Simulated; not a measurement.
# AlH₄ (doublet): one geometry, many settings at scale of all distances = 1.000

Aim: run AlH₄ (doublet) at one geometry under a spread of methods and options, and see what each costs and gives.

Program: an electronic-structure code, Gaussian basis. Level of theory: the settings change from run to run. These are calculated values, not measurements.

17 further runs of the same task are left out: 5 for a known fault of the program, 10 that didn't finish, 2 set aside as unsound or not needed.

## Step 1: The geometry

The geometry derives from a PBE0/def2-TZVP stationary point (not a proven minimum). All distances are scaled together.

5 atoms, charge 0, spin multiplicity 2.

Atoms are counted from 1 here; the program's logs count them from 0.

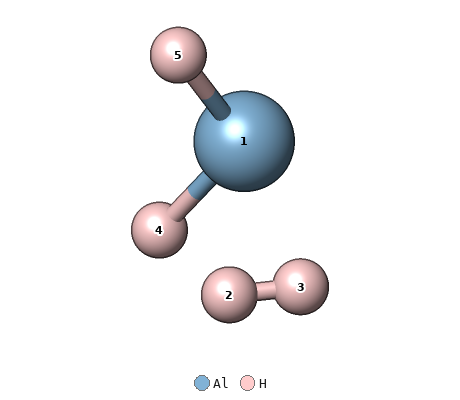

The geometry (aluminium light blue, hydrogen pink); atoms are numbered from 1 in the order of the file.

As a file:

```xyz
5
charge 0, multiplicity 2
Al   -0.0599    0.0001   -0.1328
H     0.4487    0.0018    1.9858
H    -0.3171   -0.0089    1.9564
H     0.7333    1.3833   -0.1888
H     0.7376   -1.3801   -0.1993
```

## Step 2: CCSD(T) on ROHF/def2-mTZVP

Contents of in.yaml:

```yaml
crystal:
  periodic: [false, false, false]
  atoms:
    - {symbol: Al, position_ang: [-0.059867, 0.000147, -0.132768]}
    - {symbol: H, position_ang: [0.448722, 0.001802, 1.985772]}
    - {symbol: H, position_ang: [-0.317066, -0.008906, 1.956389]}
    - {symbol: H, position_ang: [0.733301, 1.383310, -0.188797]}
    - {symbol: H, position_ang: [0.737612, -1.380129, -0.199290]}
basis:
  gaussian: {orbitals: def2-mTZVP}
magnetization: {spin_polarized: false, initial_magnetization: 1}
hamiltonian: {pseudopotentials: {relativity: none}}
correlation: {method: ccsd_t, electrons: outside_noble_gas, diis_vectors: 2}
output: {forces: true}
```

Command:

```
> dft run in.yaml --threads 1 --pin off --events-out ev --progress --plain --max-ram 2393MiB
```

What it wrote:

```text
Functional definition: HF
  name "HF"
  cite "Fock, Z. Phys. 61, 126 (1930) doi:10.1007/BF01340294"
  parent pbe
  exchange = exact_x
  correlation = 0
340 factors; integrals over basis functions are off by at most 1.5e-3 eV
mean field evaluation 1: about -6642.4299 eV, gradient 9.6e0 eV
mean field evaluation 2: about -6642.6628 eV, gradient 1.0e1 eV
mean field evaluation 4: about -6643.5431 eV, gradient 4.4e-1 eV
mean field evaluation 8: about -6643.5522 eV, gradient 1.2e-1 eV
mean field evaluation 16: about -6643.1497 eV, gradient 2.5e0 eV
mean field evaluation 32: about -6640.3218 eV, gradient 1.4e-1 eV
mean field evaluation 64: about -6640.3213 eV, gradient 6.4e-5 eV
mean field -6643.55232080 eV, -244.1460446278 hartree, gradient 1.5e-6 eV, S^2 0.750000; 1 other end points of the search recorded, 0 dependent functions left out
determinant -6643.55232080 eV, -244.1460446278 hartree, with singles and doubles -6645.76645216 eV, -244.2274124546 hartree
determinant -6640.32131391 eV, -244.0273073146 hartree, with singles and doubles -6642.84800158 eV, -244.1201613741 hartree
5 core orbitals not correlated: weight in the atoms' cores, before any rotation towards them, 1.000 or more for the frozen orbitals, at most 0.000 for the correlated occupied ones
reference -6643.55232080 eV, -244.1460446278 hartree; 4, 3 occupied and 25, 26 virtual orbitals, 340 factors
second order -1.59424903 eV of doubles, -0.01063690 eV of singles
cycle   1  -2.19994258 eV  change   -8.8e-2 eV  update   1.6e-2
cycle   2  -2.21095811 eV  change   -1.1e-2 eV  update   5.7e-3
cycle   3  -2.21476887 eV  change   -3.8e-3 eV  update   1.9e-3
cycle   4  -2.21525811 eV  change   -4.9e-4 eV  update   6.0e-4
cycle   5  -2.21527545 eV  change   -1.7e-5 eV  update   2.0e-4
cycle   6  -2.21531708 eV  change   -4.2e-5 eV  update   7.9e-5
cycle   7  -2.21532975 eV  change   -1.3e-5 eV  update   3.3e-5
cycle   8  -2.21533150 eV  change   -1.7e-6 eV  update   1.5e-5
cycle   9  -2.21532855 eV  change    2.9e-6 eV  update   8.3e-6
cycle  10  -2.21532632 eV  change    2.2e-6 eV  update   4.2e-6
cycle  11  -2.21532533 eV  change    9.8e-7 eV  update   1.9e-6
cycle  12  -2.21532499 eV  change    3.4e-7 eV  update   9.4e-7
perturbative correction -0.03027386 eV, -0.0011125437 hartree
the calculation of the forces begins
Total energy: -6645.79791965 eV, -244.2285688634 hartree
Atom 0 at    -0.059867     0.000147    -0.132768 Å, force    -0.082242     0.001038    -0.302153 eV/Å
Atom 1 at     0.448722     0.001802     1.985772 Å, force    -0.224113    -0.004295     0.120666 eV/Å
Atom 2 at    -0.317066    -0.008906     1.956389 Å, force     0.243449     0.002730     0.166988 eV/Å
Atom 3 at     0.733301     1.383310    -0.188797 Å, force     0.031331     0.082656     0.006788 eV/Å
Atom 4 at     0.737612    -1.380129    -0.199290 Å, force     0.031576    -0.082128     0.007711 eV/Å
Dipole moment:    -0.115535    -0.000794     0.224010 e Å
```

Run time: 2.1 s. Hardware: 1 thread of Arm Neoverse N1, shared host.

From the report: correlation -2.2456 eV; T1 0.016; largest double amplitude 0.04.

## Step 3: MP2 on UHF/6-31G

Contents of in.yaml:

```yaml
crystal:
  periodic: [false, false, false]
  atoms:
    - {symbol: Al, position_ang: [-0.059867, 0.000147, -0.132768]}
    - {symbol: H, position_ang: [0.448722, 0.001802, 1.985772]}
    - {symbol: H, position_ang: [-0.317066, -0.008906, 1.956389]}
    - {symbol: H, position_ang: [0.733301, 1.383310, -0.188797]}
    - {symbol: H, position_ang: [0.737612, -1.380129, -0.199290]}
basis:
  gaussian: {orbitals: 6-31G}
magnetization: {spin_polarized: true, initial_magnetization: 1}
correlation: {method: mp2, electrons: outside_noble_gas}
```

The command is unchanged.

What it wrote:

```text
Functional definition: HF
  name "HF"
  cite "Fock, Z. Phys. 61, 126 (1930) doi:10.1007/BF01340294"
  parent pbe
  exchange = exact_x
  correlation = 0
266 factors; integrals over basis functions are off by at most 1.1e-3 eV
mean field evaluation 1: about -6641.8184 eV, gradient 6.6e0 eV
mean field evaluation 2: about -6641.8206 eV, gradient 6.6e0 eV
mean field evaluation 4: about -6642.4801 eV, gradient 6.1e-1 eV
mean field evaluation 8: about -6642.4936 eV, gradient 5.3e-3 eV
mean field -6642.49357020 eV, -244.1071362609 hartree, gradient 1.4e-6 eV, S^2 0.751315; 0 other end points of the search recorded, 0 dependent functions left out
5 core orbitals not correlated: weight in the atoms' cores, before any rotation towards them, 1.000 or more for the frozen orbitals, at most 0.000 for the correlated occupied ones
reference -6642.49357020 eV, -244.1071362609 hartree; 4, 3 occupied and 12, 13 virtual orbitals, 266 factors
second order -1.33673018 eV of doubles, -0.00000000 eV of singles
Total energy: -6643.83030038 eV, -244.1562601891 hartree
```

It took 0.18 s on 1 thread of Arm Neoverse N1, shared host.

From the report: ⟨S²⟩ of the determinant 0.751 (pure doublet: 0.75).

## Step 4: CASSCF(5,8)/6-31G

in.yaml: that of step 3 with these lines changed.

```diff
@@ -10,3 +10,4 @@
   gaussian: {orbitals: 6-31G}
-magnetization: {spin_polarized: true, initial_magnetization: 1}
-correlation: {method: mp2, electrons: outside_noble_gas}
+magnetization: {spin_polarized: false, initial_magnetization: 1}
+correlation: {active_space: {window: {electrons: 5, orbitals: 8}}}
+output: {forces: true}
```

Same command.

What it wrote:

```text
Functional definition: HF
  name "HF"
  cite "Fock, Z. Phys. 61, 126 (1930) doi:10.1007/BF01340294"
  parent pbe
  exchange = exact_x
  correlation = 0
266 factors; integrals over basis functions are off by at most 1.1e-3 eV
mean field evaluation 1: about -6641.8289 eV, gradient 8.6e0 eV
mean field evaluation 2: about -6641.8309 eV, gradient 8.6e0 eV
mean field evaluation 4: about -6642.4827 eV, gradient 2.6e-1 eV
mean field evaluation 8: about -6642.4837 eV, gradient 1.2e-3 eV
mean field -6642.48366932 eV, -244.1067724105 hartree, gradient 6.6e-6 eV, S^2 0.750000; 0 other end points of the search recorded, 0 dependent functions left out
reference -6642.48366932 eV, -244.1067724105 hartree; 9, 8 occupied and 12, 13 virtual orbitals, 266 factors
state -6643.67551457 eV, -244.1505719153 hartree
the calculation of the forces begins
Total energy: -6643.67551457 eV, -244.1505719153 hartree
Atom 0 at    -0.059867     0.000147    -0.132768 Å, force    -0.367832     0.195070    -0.653470 eV/Å
Atom 1 at     0.448722     0.001802     1.985772 Å, force    -0.404279    -0.003693     0.313788 eV/Å
Atom 2 at    -0.317066    -0.008906     1.956389 Å, force     0.449344     0.011300     0.349466 eV/Å
Atom 3 at     0.733301     1.383310    -0.188797 Å, force     0.102484     0.144078     0.007208 eV/Å
Atom 4 at     0.737612    -1.380129    -0.199290 Å, force     0.220283    -0.346754    -0.016991 eV/Å
Dipole moment:    -0.132645    -0.033552     0.215209 e Å
```

Run time: 8.5 s. Hardware: 1 thread of Arm Neoverse N1, shared host.

From the report: 1,568 determinants; active occupations 1.97, 1.97, 1.00, 0.03, 0.02, 0.01, 0.00, 0.00.

## Step 5: CCSDT(Q)/6-31G

in.yaml: that of step 4 with these lines changed.

```diff
@@ -11,3 +11,4 @@
 magnetization: {spin_polarized: false, initial_magnetization: 1}
-correlation: {active_space: {window: {electrons: 5, orbitals: 8}}}
+hamiltonian: {xc: {name: r2SCAN}}
+correlation: {method: ccsdt_q, electrons: outside_noble_gas}
 output: {forces: true}
```

The command is unchanged.

What it wrote:

```text
Functional definition: r2SCAN
  name "r2SCAN"
  cite "Furness, Kaplan, Ning, Perdew & Sun, J. Phys. Chem. Lett. 11, 8208 (2020) doi:10.1021/acs.jpclett.0c02405"
  cite "Furness, Kaplan, Ning, Perdew & Sun, J. Phys. Chem. Lett. 11, 9248 (2020) doi:10.1021/acs.jpclett.0c03077"
  parent r2scan
  parameter k0 = 0.174
  parameter k1 = 0.065
  parameter a1 = 4.9479
  exchange = r2scan_x(k0 = k0, k1 = k1, a1 = a1)
  correlation = r2scan_c
465 factors; integrals over basis functions are off by at most 8.5e-8 eV
mean field evaluation 1: about -6657.2648 eV, gradient 8.8e0 eV
mean field evaluation 2: about -6657.2576 eV, gradient 8.8e0 eV
mean field evaluation 4: about -6657.6367 eV, gradient 7.9e-1 eV
mean field evaluation 8: about -6657.6407 eV, gradient 2.2e-3 eV
mean field -6657.64065939 eV, -244.6637815217 hartree, gradient 9.9e-6 eV, S^2 0.750000; 0 other end points of the search recorded, 0 dependent functions left out
mean field evaluation 16: about -6641.8206 eV, gradient 6.6e0 eV
5 core orbitals not correlated: weight in the atoms' cores, before any rotation towards them, 1.000 or more for the frozen orbitals, at most 0.000 for the correlated occupied ones
reference -6642.33086152 eV, -244.1011568273 hartree; 4, 3 occupied and 12, 13 virtual orbitals, 465 factors
second order -1.40048404 eV of doubles, -0.09720300 eV of singles
cycle   1  -1.86877731 eV  change   -3.7e-1 eV  update   5.2e-2
cycle   2  -2.06716866 eV  change   -2.0e-1 eV  update   2.2e-2
cycle   3  -2.07640783 eV  change   -9.2e-3 eV  update   5.3e-3
cycle   4  -2.07842165 eV  change   -2.0e-3 eV  update   1.7e-3
cycle   5  -2.07830970 eV  change    1.1e-4 eV  update   6.5e-4
cycle   6  -2.07828097 eV  change    2.9e-5 eV  update   2.2e-4
cycle   7  -2.07838665 eV  change   -1.1e-4 eV  update   8.2e-5
cycle   8  -2.07839856 eV  change   -1.2e-5 eV  update   3.0e-5
cycle   9  -2.07838607 eV  change    1.2e-5 eV  update   1.3e-5
cycle  10  -2.07838844 eV  change   -2.4e-6 eV  update   6.2e-6
cycle  11  -2.07838785 eV  change    5.9e-7 eV  update   2.6e-6
cycle  12  -2.07838860 eV  change   -7.5e-7 eV  update   1.1e-6
cycle  13  -2.07838797 eV  change    6.3e-7 eV  update   4.2e-7
cycle  14  -2.07838761 eV  change    3.5e-7 eV  update   1.7e-7
perturbative correction -0.00033470 eV, -0.0000123000 hartree
the calculation of the forces begins
Total energy: -6644.40958384 eV, -244.1775484634 hartree
Atom 0 at    -0.059867     0.000147    -0.132768 Å, force    -0.486543     0.000594    -0.589110 eV/Å
Atom 1 at     0.448722     0.001802     1.985772 Å, force    -0.337961    -0.006285     0.287446 eV/Å
Atom 2 at    -0.317066    -0.008906     1.956389 Å, force     0.378533     0.004328     0.321714 eV/Å
Atom 3 at     0.733301     1.383310    -0.188797 Å, force     0.222384     0.413314    -0.009143 eV/Å
Atom 4 at     0.737612    -1.380129    -0.199290 Å, force     0.223587    -0.411951    -0.010908 eV/Å
Dipole moment:    -0.104964    -0.000643     0.208976 e Å
```

It took 15 s on 1 thread of Arm Neoverse N1, shared host.

From the report: correlation -2.0787 eV; T1 0.019; largest double amplitude 0.04. The orbitals are Kohn-Sham ones, so correlation energy and T1 don't compare with those on Hartree-Fock orbitals.

## Step 6: CISD/def2-SVPD

in.yaml: that of step 5 with these lines changed.

```diff
@@ -9,6 +9,4 @@
 basis:
-  gaussian: {orbitals: 6-31G}
+  gaussian: {orbitals: def2-SVPD}
 magnetization: {spin_polarized: false, initial_magnetization: 1}
-hamiltonian: {xc: {name: r2SCAN}}
-correlation: {method: ccsdt_q, electrons: outside_noble_gas}
-output: {forces: true}
+correlation: {active_space: {ras: {orbitals: [8, 1, 47], electrons: 17, max_holes: 2, max_particles: 2}, fixed_orbitals: true}}
```

Launched as before.

What it wrote:

```text
Functional definition: HF
  name "HF"
  cite "Fock, Z. Phys. 61, 126 (1930) doi:10.1007/BF01340294"
  parent pbe
  exchange = exact_x
  correlation = 0
529 factors; integrals over basis functions are off by at most 1.5e-3 eV
mean field evaluation 1: about -6640.7649 eV, gradient 9.7e0 eV
mean field evaluation 2: about -6640.7664 eV, gradient 9.7e0 eV
mean field evaluation 4: about -6641.6368 eV, gradient 4.7e-1 eV
mean field evaluation 8: about -6641.6403 eV, gradient 2.0e-2 eV
mean field -6641.64035200 eV, -244.0757810704 hartree, gradient 2.4e-6 eV, S^2 0.750000; 0 other end points of the search recorded, 0 dependent functions left out
reference -6641.64035200 eV, -244.0757810704 hartree; 9, 8 occupied and 47, 48 virtual orbitals, 529 factors
state -6644.98375337 eV, -244.1986488047 hartree
Total energy: -6644.98375337 eV, -244.1986488047 hartree
```

It took 66 s on 1 thread of Arm Neoverse N1, shared host; peak memory 0.25 GiB.

From the report: 364,776 determinants.

## Step 7: All runs side by side

Where basis and cores are those of an earlier FCI/6-31G run (-6644.4386 eV), and the state is the same kind, the miss against it is given.

| level | correlated | functions | energy (eV) | from FCI (meV) | time |
| --- | --- | --- | --- | --- | --- |
| CCSD(T) on ROHF/def2-mTZVP | outside noble gas | 34 | -6645.7979 |  | 2.1 s |
| MP2 on UHF/6-31G | outside noble gas | 21 | -6643.8303 | 608.3 | 0.18 s |
| CASSCF(5,8)/6-31G |  | 21 | -6643.6755 | 763.1 | 8.5 s |
| CCSDT(Q)/6-31G (on r2SCAN orbitals) | outside noble gas | 21 | -6644.4096 | 29.0 | 15 s |
| CISD/def2-SVPD | all | 56 | -6644.9838 |  | 66 s |

## Step 8: Results

| quantity | value |
| --- | --- |
| runs | 5 |
| quickest | MP2 on UHF/6-31G, 0.18 s |
| slowest | CISD/def2-SVPD, 66 s |

What this shows: Total energies in different bases, with other cores or another treatment of relativity can't be set against each other. CISD/def2-SVPD took 364 times as long as MP2 on UHF/6-31G; the jobs differ in more than the method. Among the correlated runs with a miss given, it spans +29 to +608 meV. Hartree-Fock, CASSCF and CASCI lack dynamic correlation by design. Cores frozen from Kohn-Sham orbitals shift the total energy.
